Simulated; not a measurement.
# Geometry relaxation of CH9BOSi

- system: CH9BOSi
- method: RKS PBE0-D4/def2-SVP

The input holds or restrains some coordinates. Figures and captions count atoms from 1; the log counts them from 0 in places.

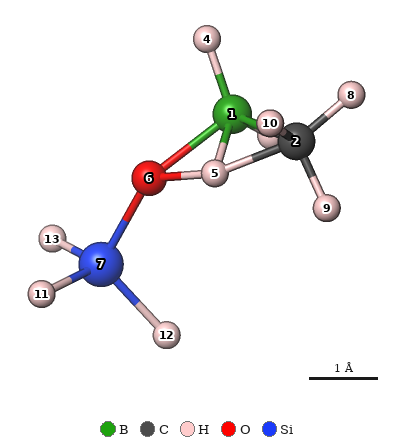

Figure 1. The input geometry (ball-and-stick view, seen at a tilt; atoms are numbered from 1 in the order of the input). Bond lengths as drawn: B–C 1.76 Å, B–H 1.18 to 1.37 Å, B–O 1.58 Å, C–H 1.09 to 1.37 Å, H–O 1.24 Å, H–Si 1.46 to 1.47 Å and O–Si 1.61 Å.

### Key numbers

- outcome: converged under the restraints of the input
- total energy: −11770.9159 eV
- mean-field energy: −11770.7299 eV
- dispersion energy: −0.1859 eV
- SCF solution under orbital rotations: stable
- largest force (length of the vector) at the end, held atoms and coordinates included: 0.387 eV/Å
- dipole moment: 1.71 D
- hardware: 4 threads of Arm Neoverse N1, 23 GiB of memory available, shared host
- wall time: 19 s (CPU time 68 s)
- peak memory: 0.22 GiB

### Input file
```yaml
crystal:
  periodic: [false, false, false]
  atoms:
    - {symbol: B, position_ang: [-0.451000, -0.718400, 0.724300]}
    - {symbol: C, position_ang: [-0.889000, 0.895100, 1.288100]}
    - {symbol: H, position_ang: [-1.333200, -1.184200, 0.093900]}
    - {symbol: H, position_ang: [-0.035400, -1.370200, 1.615900]}
    - {symbol: H, position_ang: [0.097700, 0.496800, 0.428500]}
    - {symbol: O, position_ang: [0.758800, -0.334400, -0.215200]}
    - {symbol: Si, position_ang: [1.166200, -0.362300, -1.769900]}
    - {symbol: H, position_ang: [-1.696000, 0.585200, 1.948100]}
    - {symbol: H, position_ang: [-1.336300, 1.579000, 0.565900]}
    - {symbol: H, position_ang: [-0.183500, 1.438100, 1.918400]}
    - {symbol: H, position_ang: [2.342300, 0.508400, -1.791300]}
    - {symbol: H, position_ang: [0.099900, 0.196300, -2.612500]}
    - {symbol: H, position_ang: [1.459600, -1.729400, -2.194200]}
basis:
  gaussian: {orbitals: def2-SVP}
hamiltonian: {xc: pbe0, dispersion: d4}
relax: {f_tol: 0.04, max_steps: 150, escape_saddle: false, constraints: [{distance: [0, 5]}, {distance: [1, 4]}, {distance: [0, 1]}, {distance: [4, 5]}]}
```

Command:
```bash
dft run in.yaml --threads 4 --pin off --events-out ev --progress --plain --max-ram 9574MiB
```

### What the program printed
```
Functional definition: PBE0
  name "PBE0"
  cite "Adamo & Barone, J. Chem. Phys. 110, 6158 (1999) doi:10.1063/1.478522"
  cite "Perdew, Burke & Ernzerhof, Phys. Rev. Lett. 77, 3865 (1996) doi:10.1103/PhysRevLett.77.3865"
  parent pbe
  parameter a = 0.25
  parameter kappa = 0.804
  parameter beta = 0.06672455060314922
  exchange = (1 - a)*pbe_x(kappa = kappa, mu = beta*pi^2/3) + a*exact_x
  correlation = pbe_c(beta = beta)
1131 factors; integrals over basis functions are off by at most 5.2e-4 eV
mean field evaluation 1: about -11765.4146 eV, gradient 4.8e1 eV
mean field evaluation 2: about -11762.4748 eV, gradient 6.3e1 eV
mean field evaluation 4: about -11770.4199 eV, gradient 2.6e0 eV
mean field evaluation 8: about -11770.4593 eV, gradient 8.1e-2 eV
mean field -11770.45933815 eV, -432.5564023731 hartree, gradient 2.9e-5 eV, S^2 0.000000; 0 other end points of the search recorded, 0 dependent functions left out
the calculation of the forces begins
reference -11770.45936836 eV, -432.5564034834 hartree; 21, 21 occupied and 84, 84 virtual orbitals, 1131 factors
relax step   1: F+E_penalty+E_count = -11770.64500301 eV  Δ(F+E_penalty+E_count) = +0.000e0 eV  max|allowed force component| = 1.492e0 eV/Å  Δτ_max = 0.0000 Å  (24 SCF iters, accepted)
  distance B 0 - O 5 held at 1.579156 Å   reaction = +8.3944e-1 eV/Å
  distance C 1 - H 4 held at 1.367893 Å   reaction = +8.2785e-1 eV/Å
  distance B 0 - C 1 held at 1.764397 Å   reaction = -2.1063e-1 eV/Å
  distance H 4 - O 5 held at 1.241892 Å   reaction = +8.4077e-1 eV/Å
these checks for a lower state are left out or cut short: starts, cluster_reference, orbital_swaps, neighbouring_geometries, increment
1131 factors; integrals over basis functions are off by at most 5.7e-4 eV
mean field evaluation 16: about -11770.5763 eV, gradient 4.1e0 eV
mean field -11770.65100957 eV, -432.5634461678 hartree, gradient 2.1e-5 eV, S^2 0.000000; 0 other end points of the search recorded, 0 dependent functions left out
the calculation of the forces begins
reference -11770.65103999 eV, -432.5634472859 hartree; 21, 21 occupied and 84, 84 virtual orbitals, 1131 factors
relax step   2: F+E_penalty+E_count = -11770.83536729 eV  Δ(F+E_penalty+E_count) = -1.904e-1 eV  max|allowed force component| = 1.021e0 eV/Å  Δτ_max = 0.1295 Å  (27 SCF iters, accepted)
  distance B 0 - O 5 held at 1.579156 Å   reaction = +3.4859e-1 eV/Å
  distance C 1 - H 4 held at 1.367893 Å   reaction = +4.6840e-1 eV/Å
  distance B 0 - C 1 held at 1.764397 Å   reaction = -2.0507e-1 eV/Å
  distance H 4 - O 5 held at 1.241892 Å   reaction = +2.2888e-1 eV/Å
these checks for a lower state are left out or cut short: starts, cluster_reference, orbital_swaps, neighbouring_geometries, increment
1131 factors; integrals over basis functions are off by at most 6.1e-4 eV
mean field -11770.69375658 eV, -432.5650170914 hartree, gradient 2.6e-5 eV, S^2 0.000000; 0 other end points of the search recorded, 0 dependent functions left out
the calculation of the forces begins
reference -11770.69378720 eV, -432.5650182167 hartree; 21, 21 occupied and 84, 84 virtual orbitals, 1131 factors
relax step   3: F+E_penalty+E_count = -11770.87750050 eV  Δ(F+E_penalty+E_count) = -4.213e-2 eV  max|allowed force component| = 3.279e-1 eV/Å  Δτ_max = 0.0671 Å  (27 SCF iters, accepted)
  distance B 0 - O 5 held at 1.579156 Å   reaction = +1.0233e-1 eV/Å
  distance C 1 - H 4 held at 1.367893 Å   reaction = +2.0423e-1 eV/Å
  distance B 0 - C 1 held at 1.764397 Å   reaction = -2.5038e-1 eV/Å
  distance H 4 - O 5 held at 1.241892 Å   reaction = -1.1867e-1 eV/Å
these checks for a lower state are left out or cut short: starts, cluster_reference, orbital_swaps, neighbouring_geometries, increment
1131 factors; integrals over basis functions are off by at most 6.4e-4 eV
mean field evaluation 32: about -11770.7051 eV, gradient 1.7e-1 eV
mean field -11770.70528673 eV, -432.5654408167 hartree, gradient 2.1e-5 eV, S^2 0.000000; 0 other end points of the search recorded, 0 dependent functions left out
the calculation of the forces begins
reference -11770.70531754 eV, -432.5654419489 hartree; 21, 21 occupied and 84, 84 virtual orbitals, 1131 factors
relax step   4: F+E_penalty+E_count = -11770.88897471 eV  Δ(F+E_penalty+E_count) = -1.147e-2 eV  max|allowed force component| = 4.938e-1 eV/Å  Δτ_max = 0.1297 Å  (27 SCF iters, accepted)
  distance B 0 - O 5 held at 1.579156 Å   reaction = +9.3105e-2 eV/Å
  distance C 1 - H 4 held at 1.367893 Å   reaction = +1.9482e-1 eV/Å
  distance B 0 - C 1 held at 1.764397 Å   reaction = -1.7137e-1 eV/Å
  distance H 4 - O 5 held at 1.241892 Å   reaction = -2.3630e-1 eV/Å
these checks for a lower state are left out or cut short: starts, cluster_reference, orbital_swaps, neighbouring_geometries, increment
1131 factors; integrals over basis functions are off by at most 6.7e-4 eV
mean field -11770.72099770 eV, -432.5660181841 hartree, gradient 2.6e-5 eV, S^2 0.000000; 0 other end points of the search recorded, 0 dependent functions left out
the calculation of the forces begins
reference -11770.72102853 eV, -432.5660193172 hartree; 21, 21 occupied and 84, 84 virtual orbitals, 1131 factors
relax step   5: F+E_penalty+E_count = -11770.90511964 eV  Δ(F+E_penalty+E_count) = -1.614e-2 eV  max|allowed force component| = 2.565e-1 eV/Å  Δτ_max = 0.0647 Å  (28 SCF iters, accepted)
  distance B 0 - O 5 held at 1.579156 Å   reaction = +6.0490e-2 eV/Å
  distance C 1 - H 4 held at 1.367893 Å   reaction = +6.5930e-2 eV/Å
  distance B 0 - C 1 held at 1.764397 Å   reaction = -1.3198e-1 eV/Å
  distance H 4 - O 5 held at 1.241892 Å   reaction = -3.2717e-1 eV/Å
these checks for a lower state are left out or cut short: starts, cluster_reference, orbital_swaps, neighbouring_geometries, increment
1131 factors; integrals over basis functions are off by at most 6.7e-4 eV
mean field -11770.72755522 eV, -432.5662591686 hartree, gradient 2.4e-5 eV, S^2 0.000000; 0 other end points of the search recorded, 0 dependent functions left out
the calculation of the forces begins
reference -11770.72758590 eV, -432.5662602960 hartree; 21, 21 occupied and 84, 84 virtual orbitals, 1131 factors
relax step   6: F+E_penalty+E_count = -11770.91292132 eV  Δ(F+E_penalty+E_count) = -7.802e-3 eV  max|allowed force component| = 7.715e-2 eV/Å  Δτ_max = 0.0716 Å  (27 SCF iters, accepted)
  distance B 0 - O 5 held at 1.579156 Å   reaction = +1.0801e-1 eV/Å
  distance C 1 - H 4 held at 1.367893 Å   reaction = +1.6502e-1 eV/Å
  distance B 0 - C 1 held at 1.764397 Å   reaction = -1.3388e-1 eV/Å
  distance H 4 - O 5 held at 1.241892 Å   reaction = -2.7381e-1 eV/Å
these checks for a lower state are left out or cut short: starts, cluster_reference, orbital_swaps, neighbouring_geometries, increment
1131 factors; integrals over basis functions are off by at most 6.9e-4 eV
mean field -11770.72988620 eV, -432.5663448308 hartree, gradient 2.5e-5 eV, S^2 0.000000; 0 other end points of the search recorded, 0 dependent functions left out
the calculation of the forces begins
reference -11770.72991683 eV, -432.5663459562 hartree; 21, 21 occupied and 84, 84 virtual orbitals, 1131 factors
relax step   7: F+E_penalty+E_count = -11770.91583590 eV  Δ(F+E_penalty+E_count) = -2.915e-3 eV  max|allowed force component| = 3.104e-2 eV/Å  Δτ_max = 0.0443 Å  (27 SCF iters, accepted)
  distance B 0 - O 5 held at 1.579156 Å   reaction = +1.0639e-1 eV/Å
  distance C 1 - H 4 held at 1.367893 Å   reaction = +1.4403e-1 eV/Å
  distance B 0 - C 1 held at 1.764397 Å   reaction = -9.8876e-2 eV/Å
  distance H 4 - O 5 held at 1.241892 Å   reaction = -2.5419e-1 eV/Å
1131 factors; integrals over basis functions are off by at most 6.9e-4 eV
mean field evaluation 64: about -11770.7063 eV, gradient 4.6e-1 eV
```

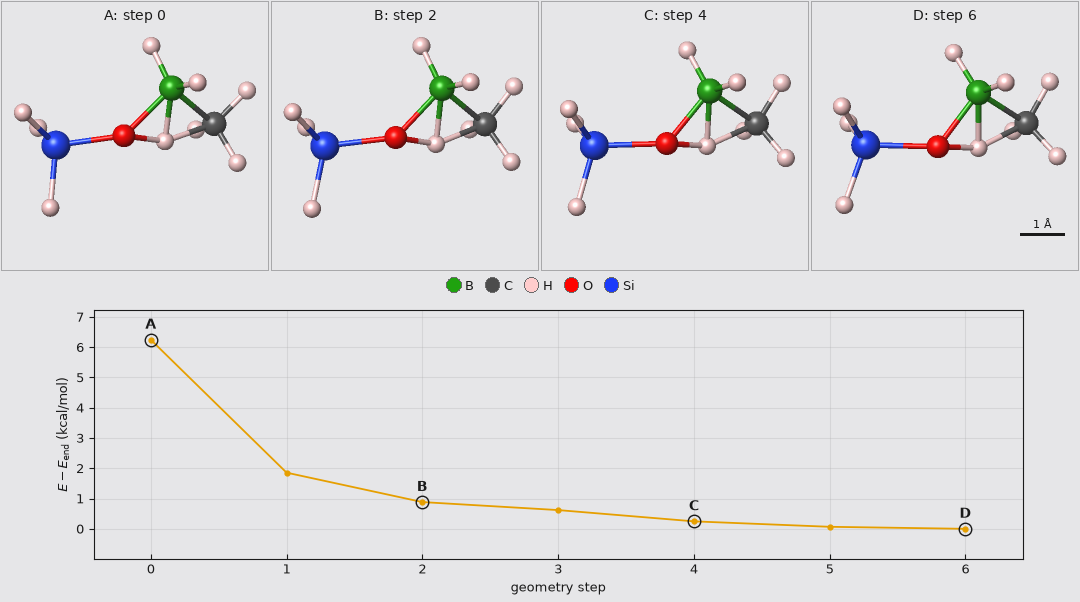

Figure 2. Frames of the restrained relaxation (ball-and-stick view, seen at a tilt) above the curves, on which the letters mark them (the first geometry is step 0 here and step 1 in the log).

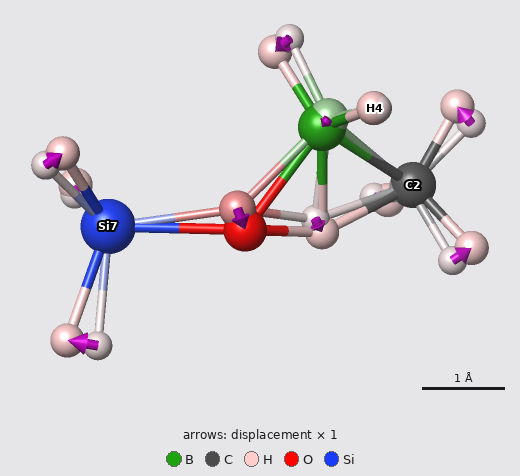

Figure 3. Start (faint) and end (solid) with the displacements as pink arrows, at true length (ball-and-stick view, seen at a tilt). The two geometries are laid on each other by the best rigid fit. The energy falls by 6.25 kcal/mol in 6 geometry steps. The largest force component left free by the constraints goes from 1.5 to 0.031 eV/Å. H11 moves most after the best rigid fit: 0.38 Å. Largest moves by element: H 0.38 Å, O 0.28 Å, B 0.13 Å, C 0.05 Å, Si 0.03 Å. Among the contacts that change: O6–Si7 1.607 → 1.679 Å, B1–H5 1.366 → 1.427 Å, B1–H3 1.180 → 1.216 Å, B1–H4 1.180 → 1.210 Å. Among the angles that change: B1–O6–Si7 139.9° → 124.3°, B1–C2–H8 96.7° → 87.8°, H5–C2–H8 146.5° → 140.1°. (Atoms are counted from 1 in the order of the input.)

```
mean field -11770.72988620 eV, -432.5663448308 hartree, gradient 2.5e-5 eV, S^2 0.000000; 1 other end points of the search recorded, 0 dependent functions left out
the calculation of the forces begins
reference -11770.72991683 eV, -432.5663459562 hartree; 21, 21 occupied and 84, 84 virtual orbitals, 1131 factors
Total energy: -11770.91586653 eV, -432.5731794816 hartree
Atom 0 at    -0.372708    -0.645639     0.648578 Å, force     0.109043    -0.050980    -0.088799 eV/Å
Atom 1 at    -0.912592     0.886374     1.337460 Å, force     0.082698     0.063124    -0.044986 eV/Å
Atom 2 at    -1.246282    -1.033429    -0.103465 Å, force     0.023285     0.006239    -0.001097 eV/Å
Atom 3 at    -0.037000    -1.361063     1.565275 Å, force    -0.007508     0.005067    -0.000174 eV/Å
Atom 4 at     0.136385     0.677821     0.484651 Å, force    -0.278734     0.178205     0.201313 eV/Å
Atom 5 at     0.881908    -0.096372    -0.137537 Å, force     0.083473    -0.205411    -0.043345 eV/Å
Atom 6 at     1.177487    -0.382869    -1.765641 Å, force    -0.013095     0.000399    -0.023160 eV/Å
Atom 7 at    -1.733344     0.332497     1.817471 Å, force    -0.000176     0.005276    -0.002506 eV/Å
Atom 8 at    -1.385921     1.659656     0.711880 Å, force     0.004944    -0.011318    -0.001343 eV/Å
Atom 9 at    -0.327176     1.351102     2.144671 Å, force    -0.001516     0.000699     0.000570 eV/Å
Atom 10 at     2.414056     0.361999    -2.132318 Å, force     0.003039     0.002833    -0.001059 eV/Å
Atom 11 at     0.033808     0.096375    -2.599030 Å, force     0.000423     0.002294    -0.000328 eV/Å
Atom 12 at     1.371478    -1.846452    -1.971995 Å, force    -0.005876     0.003573     0.004915 eV/Å
Dipole moment:    -0.072717     0.343460    -0.063311 e Å
```

### Trajectory as extended XYZ (Å, eV, eV/Å), 7 frames, from step=1 to step=7
```
13
Properties=species:S:1:pos:R:3:forces:R:3 step=1 energy=-11770.64500
B    -0.4510   -0.7184    0.7243    0.1875  -0.3416  -0.2080
C    -0.8890    0.8951    1.2881    0.4660  -0.1711  -0.4203
H    -1.3332   -1.1842    0.0939   -0.7765  -0.1040  -0.3835
H    -0.0354   -1.3702    1.6159    0.1711  -0.2270   0.7423
H     0.0977    0.4968    0.4285    0.1060   0.6156   0.0099
O     0.7588   -0.3344   -0.2152   -0.7611   0.1412   2.4277
Si    1.1662   -0.3623   -1.7699    0.3891   0.1780  -1.3040
H    -1.6960    0.5852    1.9481   -0.2234  -0.4747   0.1457
H    -1.3363    1.5790    0.5659   -0.1547   0.2804  -0.2352
H    -0.1835    1.4381    1.9184    0.2494   0.2164   0.2081
H     2.3423    0.5084   -1.7913    0.5323   0.2397  -0.3964
H     0.0999    0.1963   -2.6125   -0.3584   0.1806  -0.3679
H     1.4596   -1.7294   -2.1942    0.1726  -0.5336  -0.2184
13
Properties=species:S:1:pos:R:3:forces:R:3 step=2 energy=-11770.83537
B    -0.4512   -0.7197    0.7237   -0.0840  -0.2062  -0.0080
C    -0.8877    0.8911    1.2962    0.2015   0.1104  -0.1653
H    -1.4002   -1.1330    0.1043   -0.0664  -0.0605  -0.1539
H    -0.0762   -1.3368    1.6875    0.0984  -0.1061   0.0478
H     0.1113    0.5271    0.4356   -0.1804   0.4284   0.2186
O     0.7661   -0.3167   -0.1980   -0.3045  -0.0783   1.2110
Si    1.1877   -0.3583   -1.7780    0.3143   0.0200  -1.0205
H    -1.6850    0.4831    1.9364    0.0908  -0.1030  -0.0870
H    -1.3658    1.5923    0.5967   -0.0548   0.0485  -0.0050
H    -0.2017    1.4378    1.9596    0.0118   0.0393   0.0665
H     2.4025    0.4929   -1.9049    0.0424   0.0107  -0.0741
H     0.1111    0.1865   -2.6527   -0.0990   0.0540  -0.0327
H     1.4891   -1.7461   -2.2064    0.0297  -0.1571   0.0027
13
Properties=species:S:1:pos:R:3:forces:R:3 step=3 energy=-11770.87750
B    -0.4576   -0.7049    0.7234    0.0935  -0.2314  -0.2011
C    -0.8878    0.9045    1.3046    0.0397   0.1054   0.0096
H    -1.3928   -1.1192    0.0656    0.0370   0.0424   0.0423
H    -0.0737   -1.3501    1.6755   -0.0554   0.0294  -0.0406
H     0.1207    0.5657    0.4449   -0.2228   0.2410   0.2186
O     0.7715   -0.2899   -0.1771    0.1042  -0.0357   0.2166
Si    1.1960   -0.3681   -1.7857    0.0467  -0.0284  -0.3279
H    -1.6749    0.4279    1.9156    0.0977   0.0835  -0.0770
H    -1.3884    1.6211    0.6314    0.0102  -0.0827   0.0480
H    -0.2276    1.4446    2.0052   -0.0601  -0.0744  -0.0316
H     2.4198    0.4724   -1.9665   -0.0721  -0.0563   0.0341
H     0.1045    0.1746   -2.6572    0.0165  -0.0344   0.0490
H     1.4905   -1.7788   -2.1798   -0.0352   0.0417   0.0600
13
Properties=species:S:1:pos:R:3:forces:R:3 step=4 energy=-11770.88897
B    -0.4433   -0.6665    0.6658    0.5307  -0.2471   0.3776
C    -0.8992    0.8949    1.3493   -0.0211   0.1165  -0.2145
H    -1.3572   -1.0730   -0.0010   -0.1731  -0.0290  -0.2191
H    -0.0514   -1.3459    1.5968   -0.1219   0.0428  -0.1064
H     0.0641    0.6291    0.4152   -0.1173   0.3079   0.3479
O     0.7979   -0.1775   -0.1792   -0.0178  -0.1183  -0.1911
Si    1.2073   -0.3851   -1.7928   -0.1019   0.0487   0.0410
H    -1.6901    0.3805    1.9170    0.0376   0.0156  -0.0170
H    -1.4073    1.6503    0.7293   -0.0234   0.0240   0.0126
H    -0.2370    1.3896    2.0773   -0.0166  -0.0895  -0.0214
H     2.4337    0.4213   -2.0372    0.0366   0.0061  -0.0101
H     0.1094    0.1071   -2.6807   -0.0014  -0.0333   0.0008
H     1.4732   -1.8248   -2.0598   -0.0106  -0.0444  -0.0003
13
Properties=species:S:1:pos:R:3:forces:R:3 step=5 energy=-11770.90512
B    -0.4103   -0.6597    0.6690    0.1864  -0.0900  -0.0331
C    -0.9041    0.8937    1.3444    0.0270   0.0874   0.0478
H    -1.3181   -1.0480   -0.0321   -0.0287  -0.0466  -0.0889
H    -0.0506   -1.3551    1.5961   -0.0208   0.0393  -0.0610
H     0.0962    0.6539    0.4426   -0.2124   0.2101   0.2572
O     0.8257   -0.1444   -0.1680    0.0993  -0.1665  -0.2622
Si    1.1985   -0.3801   -1.7957   -0.1241  -0.0809   0.2565
H    -1.7175    0.3593    1.8649    0.0894   0.0598  -0.0492
H    -1.3937    1.6685    0.7306    0.0371  -0.0430   0.0076
H    -0.2744    1.3597    2.1207   -0.0686  -0.0345  -0.0631
H     2.4326    0.4058   -2.0758   -0.0236   0.0087  -0.0255
H     0.0742    0.0806   -2.6678    0.0358   0.0222   0.0139
H     1.4415   -1.8340   -2.0288    0.0032   0.0340   0.0001
13
Properties=species:S:1:pos:R:3:forces:R:3 step=6 energy=-11770.91292
B    -0.3907   -0.6508    0.6511    0.1658  -0.1153  -0.0326
C    -0.9070    0.8903    1.3377    0.1016   0.0854  -0.0650
H    -1.2750   -1.0390   -0.0845   -0.0049   0.0126  -0.0292
H    -0.0519   -1.3556    1.5765   -0.0140  -0.0066  -0.0366
H     0.1450    0.6575    0.4949   -0.3005   0.2571   0.1754
O     0.8651   -0.1236   -0.1481    0.0810  -0.2184  -0.0481
Si    1.1824   -0.3838   -1.7775   -0.0538   0.0191   0.0772
H    -1.7279    0.3482    1.8294   -0.0113  -0.0094   0.0015
H    -1.3755    1.6626    0.7081   -0.0031  -0.0099  -0.0131
H    -0.3159    1.3592    2.1380    0.0192  -0.0050   0.0084
H     2.4067    0.3946   -2.1131    0.0050  -0.0047  -0.0228
H     0.0364    0.0809   -2.6168    0.0128   0.0003  -0.0030
H     1.4084   -1.8404   -1.9957    0.0023  -0.0053  -0.0121
13
Properties=species:S:1:pos:R:3:forces:R:3 step=7 energy=-11770.91584
B    -0.3727   -0.6456    0.6486    0.1090  -0.0510  -0.0888
C    -0.9126    0.8864    1.3375    0.0827   0.0631  -0.0450
H    -1.2463   -1.0334   -0.1035    0.0233   0.0062  -0.0011
H    -0.0370   -1.3611    1.5653   -0.0075   0.0051  -0.0002
H     0.1364    0.6778    0.4847   -0.2787   0.1782   0.2013
O     0.8819   -0.0964   -0.1375    0.0835  -0.2054  -0.0433
Si    1.1775   -0.3829   -1.7656   -0.0131   0.0004  -0.0232
H    -1.7333    0.3325    1.8175   -0.0002   0.0053  -0.0025
H    -1.3859    1.6597    0.7119    0.0049  -0.0113  -0.0013
H    -0.3272    1.3511    2.1447   -0.0015   0.0007   0.0006
H     2.4141    0.3620   -2.1323    0.0030   0.0028  -0.0011
H     0.0338    0.0964   -2.5990    0.0004   0.0023  -0.0003
H     1.3715   -1.8465   -1.9720   -0.0059   0.0036   0.0049
```

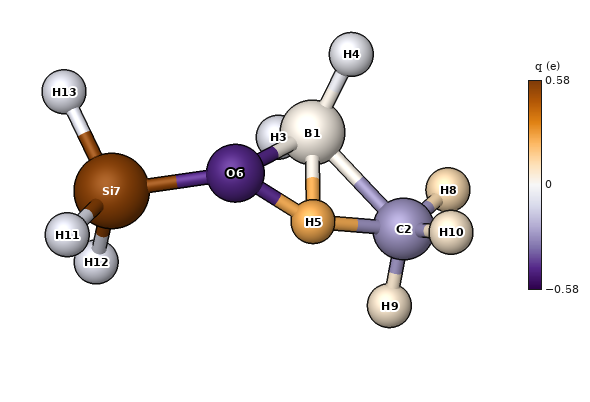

Figure 4. Mulliken charges, as the colour of each atom (ball-and-stick view, seen at a tilt; atoms are numbered from 1 in the order of the input). By element: B +0.03, C −0.28, H −0.09 to +0.26, O −0.46 and Si +0.55 e.
